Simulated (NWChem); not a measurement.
# quartet OH at 6 levels

We compute a comparison of 6 runs (UHF/3-21G, UM06-2X/aug-cc-pVTZ, UB3LYP/6-31G*, UPBE/aug-cc-pVTZ, UPBE0/aug-cc-pVTZ, UCCSD(T)/aug-cc-pVTZ) of quartet OH. 

Program for the calculation: NWChem 7.3.0.

26 further runs of the same task are left out: 26 set aside as unsound or not needed. Runs told in other sessions of the task aren't counted.

**Experimental background.**

The best established values for the free radical concern the A ²Σ⁺–X ²Π transition. Comb-referenced laser-induced fluorescence on a cold molecular beam puts the v = 0 origin of A at 971954529.2 MHz for ¹⁶OH and at 973940524.8 MHz for ¹⁶OD, the latter with errors of 0.021 and 0.062 MHz [1]. These are origins of an effective Hamiltonian written in N². The stretch is softer in A than in X, so zero-point energy lowers the origin by roughly 280 cm⁻¹ in OH and 200 cm⁻¹ in OD relative to the difference between the potential minima.

For OD, a fit to earlier term values gives 32528.873 cm⁻¹, counted from the lowest X level [2]. This is about 42 cm⁻¹ above the beam value because the zero of energy differs.

The rotational constants of A (v = 0) are 508601.5809 ± 0.0053 MHz for OH and 271124.841 ± 0.013 MHz for OD [1]. For X (v = 0), a global fit from earlier work gives 555661.4693 and 296158.6891 MHz [1], while another set based on earlier data has 18.5504 and 9.8831 cm⁻¹ [2]. The two OH values differ by about 0.016 cm⁻¹, probably through the form of the Hamiltonian. The spin-orbit constant of X in OH, also from earlier data, is −139.0746 cm⁻¹ [2].

Hyperfine constants of A (v = 0) come from fits that join the beam lines to earlier splittings. For the proton, b_F is 772.077 ± 0.026 MHz and c is 161.732 ± 0.068 MHz; for the deuteron they are 118.468 ± 0.020 and 24.863 ± 0.056 MHz, with eQq₀ = 0.277 ± 0.026 MHz [1]. The ratios of H to D, near 6.5, are those expected from the nuclear moments.

The D ²Σ⁻ state was measured by vacuum-ultraviolet Fourier-transform absorption in discharges through water vapour and helium. Counted from the lowest X level, its v = 0 and v = 1 origins are 81798.3457 ± 0.0084 and 84361.745 ± 0.033 cm⁻¹ in OH, and 81904.8700 ± 0.0092 and 83813.5024 ± 0.0059 cm⁻¹ in OD [2]. The vibrational intervals are thus 2563.40 and 1908.63 cm⁻¹. In OD, B is 8.22893 ± 0.00045 cm⁻¹ for v = 0 and 8.0568 ± 0.0059 cm⁻¹ for v = 1 [2].

Matrix values are less direct. The OH stretch lies at 3548.5 cm⁻¹ in irradiated, carbon-doped solid argon at 10 K [4]. A harmonic frequency for the free radical should be roughly 190 cm⁻¹ higher, mostly through anharmonicity, with some 20 cm⁻¹ due to the matrix. In solid neon at 7 K, OH from photolysed trace water shows sharp lines at 308 and 283 nm [3], which match the 0–0 and 1–0 bands of A–X.

The most doubtful value for structural comparison is B = 15.201 ± 0.014 cm⁻¹ for D (v = 0) in OH, a locally perturbed level fitted with higher-order terms [2]. It is about two per cent below what mass scaling from OD gives.

Sources

[1] "Precision spectra of $A\, ^2\Sigma^+,v'=0 \leftarrow X\, ^2\Pi_{3/2},v''=0,J''=3/2$ transitions in $^{16}$OH and $^{16}$OD" (2018, arXiv:1805.10194)
[2] "High-resolution one-photon absorption spectroscopy of the $D\,{}^2\Sigma^- \leftarrow X\,{}^2\Pi$ system of radical OH and OD" (2017, arXiv:1709.02509)
[3] "Can neutral and ionized PAHs be carriers of the UV extinction bump and the diffuse interstellar bands?" (2011, arXiv:1108.2972)
[4] "Laboratory experiments on the low temperature formation of carbonaceous grains in the ISM" (2017, arXiv:1710.08445)

This is context; the session makes no direct comparison.

**1. Starting point**

OH has 2 atoms, charge 0, and is taken as a quartet. SMILES of the parent species: `[OH]`. The shape is that of a PBE0-D4/def2-TZVP optimisation. That shape belongs to the parent species and isn't relaxed for this state.

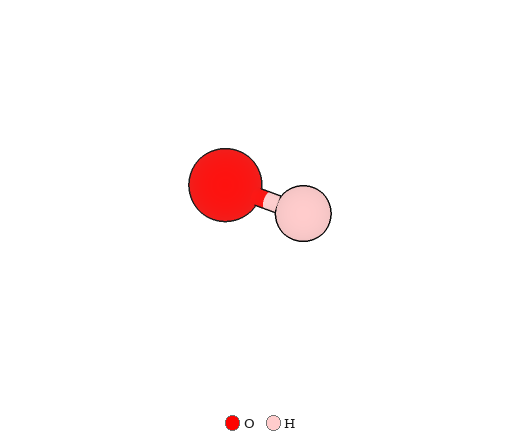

Viewed from a chosen angle; oxygen red, hydrogen pink.

**2. The energy at UHF/3-21G (run 1)**

File ho.nw:

```
start ho
memory stack 880 mb heap 220 mb global 1100 mb
geometry units angstrom noautosym nocenter noautoz
  O      0.415880    -0.133150     0.214550
  H     -0.415880     0.133150    -0.214550
end
basis "ao basis" spherical bse
  O library 3-21G
  H library 3-21G
end
scf
  quartet
  uhf
  thresh 1e-08
  maxiter 80
  noprint "final vectors analysis"
end
task scf
```

Launch:

```bash
$ nwchem ho.nw > ho.out
```

The log of the run:

```text
[...]
  functions       =    11
[...]
  wavefunction    = UHF
[...]
         Total SCF energy =    -74.706230064956
      One electron energy =   -110.565445326753
      Two electron energy =     31.508640706985
 Nuclear repulsion energy =      4.350574554812
                       Sz =      1.5000
                 Sz(Sz+1) =      3.7500
                      S^2 =      3.7536
[...]
```

Run time: 0.56 s. Hardware: 1 thread of Intel Xeon 6975P-C (Granite Rapids), shared host; peak memory 0.1 GiB.

**3. A single-point energy at UM06-2X/aug-cc-pVTZ (run 2)**

File a.nw:

```
echo
start a
title "HO M06-2X"
memory total 2200 mb

geometry noautosym nocenter noautoz
   O        0.415880      -0.133150       0.214550
   H       -0.415880       0.133150      -0.214550
end

basis spherical bse
   * library aug-cc-pVTZ
end

dft
   xc m06-2x
   mult 4
   grid xfine
   convergence energy 1e-08
   maxiter 100
   mulliken
   print low
end

task dft energy
```

Launch:

```bash
$ nwchem a.nw > a.out
```

The log of the run:

```text
[...]
 d= 0,ls=0.0,diis     1    -75.2998136099 -7.97D+01  8.82D-02  4.00D-01     1.2
[...]
 d= 0,ls=0.0,diis    11    -75.4503184432 -2.56D-09  2.06D-06  2.58D-10    12.2
[...]
         Total DFT energy =      -75.450318443232
      One electron energy =     -110.438064583354
           Coulomb energy =       39.339780859336
    Exchange-Corr. energy =       -8.702609274026
 Nuclear repulsion energy =        4.350574554812
[...]
      Total Density - Mulliken Population Analysis
     ---------------------------------------------
    Atom       Charge   Shell Charges
 -----------   ------   -------------------------------------------------------
    1 O    8     7.83   1.95  0.29  1.11  0.63  0.24  1.18  1.73  0.63  0.06  0.00  0.01  0.01  0.00 -0.00
    2 H    1     1.17   0.23  0.29  0.14  0.36  0.02  0.06  0.04  0.01  0.01
[...]
      <S2> =      3.7542 (Exact =     3.7500)
[...]
```

Wall time 13 s (1 thread of Intel Xeon 6975P-C (Granite Rapids), shared host); peak memory 0.12 GiB.

**4. A single-point energy at UB3LYP/6-31G(d) (Cartesian functions) (run 3)**

File job.nw:

```
start job
title "HO"
memory stack 880 mb heap 220 mb global 1100 mb

geometry units angstrom noautosym nocenter noautoz
O        0.415880      -0.133150       0.214550
H       -0.415880       0.133150      -0.214550
end

basis "ao basis" cartesian
* library 6-31G*
end

dft
xc b3lyp
mult 4
grid xfine
convergence energy 1e-08
maxiter 100
mulliken
end

task dft energy
```

Launch:

```bash
$ nwchem job.nw > job.out
```

The log of the run:

```text
[...]
          Wavefunction type:  spin polarized.
          No. of atoms     :     2
          No. of electrons :     9
[...]
          Charge           :     0
          Spin multiplicity:     4
[...]
          AO basis - number of functions:    17
[...]
              XC Information
              --------------
                         B3LYP Method XC Potential
                     Hartree-Fock (Exact) Exchange  0.200
                        Slater Exchange Functional  0.800 local
                    Becke 1988 Exchange Functional  0.720 non-local
              Lee-Yang-Parr Correlation Functional  0.810
                  VWN I RPA Correlation Functional  0.190 local
[...]
 d= 0,ls=0.0,diis     1    -75.3490662628 -7.97D+01  6.65D-02  2.34D-01     0.2
[...]
 d= 0,ls=0.0,diis     7    -75.4134785431 -2.17D-09  4.90D-07  2.15D-11     0.9
[...]
         Total DFT energy =      -75.413478543129
      One electron energy =     -110.968463281543
           Coulomb energy =       40.046963957820
    Exchange-Corr. energy =       -8.842553774217
 Nuclear repulsion energy =        4.350574554812
[...]
      Total Density - Mulliken Population Analysis
     ---------------------------------------------
    Atom       Charge   Shell Charges
 -----------   ------   -------------------------------------------------------
    1 O    8     7.55   1.99  1.05  2.59  0.80  1.09  0.03
    2 H    1     1.45   0.44  1.00
[...]
      <S2> =      3.7523 (Exact =     3.7500)
[...]
```

Wall time 1.4 s (1 thread of Intel Xeon 6975P-C (Granite Rapids), shared host); peak memory 0.11 GiB.

Runs 4 to 5 aren't shown in full; the table further down has their settings and results.

**5. A single-point energy at UCCSD(T)/aug-cc-pVTZ (run 6)**

File work.nw:

```
start work
title "HO ccsd(t)"
memory total 2200 mb
geometry units angstrom noautosym nocenter noautoz
   O     0.415880   -0.133150    0.214550
   H    -0.415880    0.133150   -0.214550
end
basis spherical bse
   * library aug-cc-pVTZ
end
scf
   nopen 3
   uhf
   thresh 1e-08
   maxiter 80
end
tce
   scf
   ccsd(t)
   freeze core 1
   maxiter 60
end
task tce energy
```

Launch:

```bash
$ nwchem work.nw > work.out
```

The log of the run:

```text
[...]
  functions       =    69
[...]
  wavefunction    = UHF
[...]
         Total SCF energy =    -75.195068139430
      One electron energy =   -110.415216903305
      Two electron energy =     30.869574209063
 Nuclear repulsion energy =      4.350574554812
                       Sz =      1.5000
                 Sz(Sz+1) =      3.7500
                      S^2 =      3.7596
[...]
         Wavefunction type : Unrestricted Hartree-Fock
          No. of electrons :     9
[...]
         Spin multiplicity : quartet
[...]
 CCSD total energy / hartree       =       -75.367230841024366
[...]
 CCSD[T] total energy / hartree       =       -75.371085272910918
[...]
 CCSD(T) total energy / hartree       =       -75.371017755010854
[...]
```

Run time: 18 s. Hardware: 1 thread of Intel Xeon 6975P-C (Granite Rapids), shared host; peak memory 0.78 GiB.

**6. The series**

| run | level | iteration cap | module | energy (Eh) | dipole moment (D) of the reference | ⟨S²⟩ | wall time |
| --- | --- | --- | --- | --- | --- | --- | --- |
| 1 | UHF/3-21G | 80 | scf | -74.706230 | 2.14 | 3.754 | 0.56 s |
| 2 | UM06-2X/aug-cc-pVTZ | 100 | dft | -75.450318 | – | 3.754 | 13 s |
| 3 | UB3LYP/6-31G* (Cartesian functions) | 100 | dft | -75.413479 | 2.67 | 3.752 | 1.4 s |
| 4 | UPBE/aug-cc-pVTZ | 100 | dft | -75.405254 | 2.73 | 3.752 | 7.8 s |
| 5 | UPBE0/aug-cc-pVTZ | 100 | dft | -75.413214 | 2.92 | 3.753 | 7.2 s |
| 6 | UCCSD(T)/aug-cc-pVTZ | 80 | tce | -75.371018 | – | 3.760 | 18 s |

**7. Outcome**

| quantity | value |
| --- | --- |
| run 6: total energy | -75.37102 Eh |
| run 6: HOMO energy (Hartree–Fock orbitals) (highest over α and β) | -5.36 eV |
| run 6: LUMO energy (Hartree–Fock orbitals) (lowest over α and β) | -1.89 eV |
| run 6: correlation energy (1 core orbital frozen) | -175.9 mEh |
| run 6: (T) correction | -3.79 mEh |
| run 6: ⟨S²⟩ of the reference determinant | 3.760 |

**Reading.** Over runs 1, 3, 4, 5 the dipole moment (its size) runs from 2.14 D (UHF/3-21G) to 2.92 D (UPBE0/aug-cc-pVTZ). The two ends differ in method and basis. Totals of different functionals can't be ranked against each other. All runs together took 48 s, the longest 18 s.
